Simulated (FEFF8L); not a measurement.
# EXAFS of FeSb₃ at the Fe K edge at several temperatures

FeSb₃ (space group Im3̄, No. 204); a = 9.163 Å. The EXAFS of the Fe atoms was computed with FEFF from the structure: scattering paths within 5.3 Å, amplitude factor 0.9. Left: the oscillations, weighted by k². Right: the size of their Fourier transform over k from 3 to 14.5 1/Å. The nearest neighbours are six Sb at 2.57 Å, 12 Sb at 4.46 to 4.50 Å and six Fe at 4.58 Å.

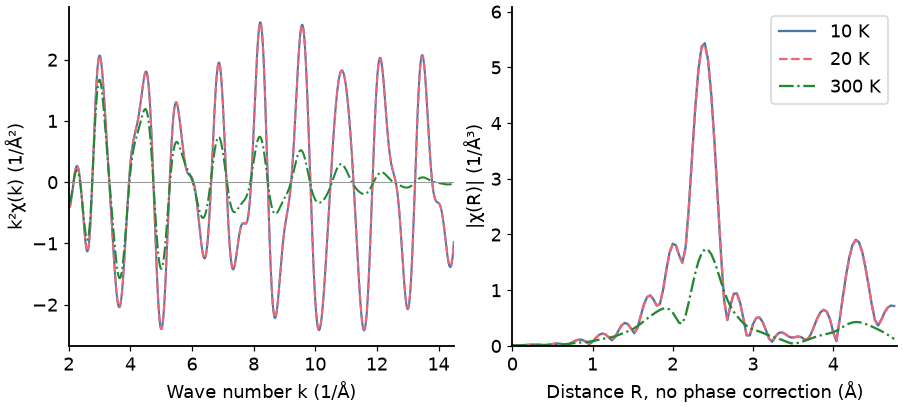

From 10 to 300 K the oscillations between 8 and 12 1/Å shrink to 20 % of their size, and the transform's peak at 2.39 Å, the highest at 10 K, to 32 %. The thermal motion of the atoms smears the distances, which damps the signal more the larger k is. Its size comes from a correlated Debye model with an assumed Debye temperature of 230 K, not from measured or computed vibrations. One Debye temperature serves for all pairs, so stiff bonds are damped too much and soft ones too little. One structure serves for all temperatures, so expansion and phase changes aren't included. The cell comes from a calculation, not from diffraction.

Wall times of the underlying runs (FEFF8L, FeSb3, core hole full), all on 1 thread of Arm Neoverse N1, shared host:

| run | runs | wall time |
| --- | --- | --- |
| EXAFS paths | 1 | 20 s |
| EXAFS from stored paths | 2 | 0.07 to 0.1 s each |

Each time is that of one step. Some steps read the files of earlier runs, which need not all be listed here.
